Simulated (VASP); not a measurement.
# CdF₂: density of states

CdF₂, cubic, space group Fm3̄m (No. 225), a = 5.437 Å. A rev-vdW-DF2 calculation by VASP (9 × 9 × 9 k-points). The cell was relaxed with rev-vdW-DF2. Zero is the top of the valence band.

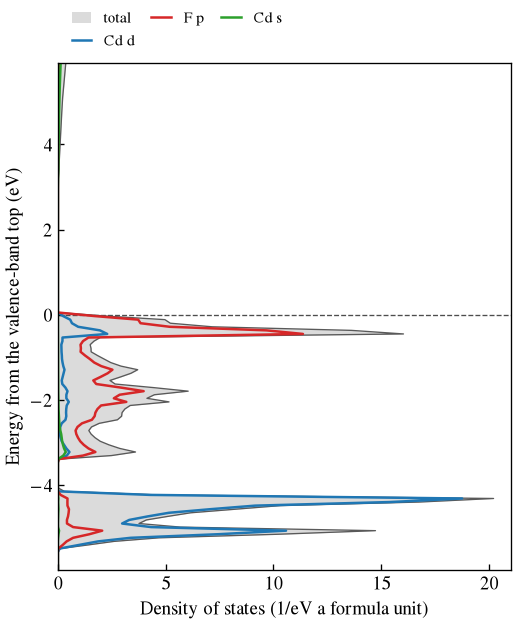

## Read from the plot

1. How wide is the gap?
2. What is the uppermost eV of filled states made of?
3. And the first eV of empty states?

## Answers

1. 2.91 eV on this mesh, 2.88 eV along a band path.
2. Mostly F p (about 70 %), then Cd d (15 %).
3. Mainly Cd s (about 35 %).

Gaps from rev-vdW-DF2 tend to fall short of measured ones. Just above the gap the states are so sparse that the curve seems empty up to about 4.3 eV. The curves by orbital and the shares of the total count only what lies inside spheres round the atoms; the rest lies between them.

Cost of the run (VASP, SCF and DOS, rev-vdW-DF2, CdF2, 3 atoms, k-mesh 9×9×9, cutoff 520 eV): 46 s of wall time on 2 MPI ranks of Intel Xeon 6975P-C (Granite Rapids), shared host.
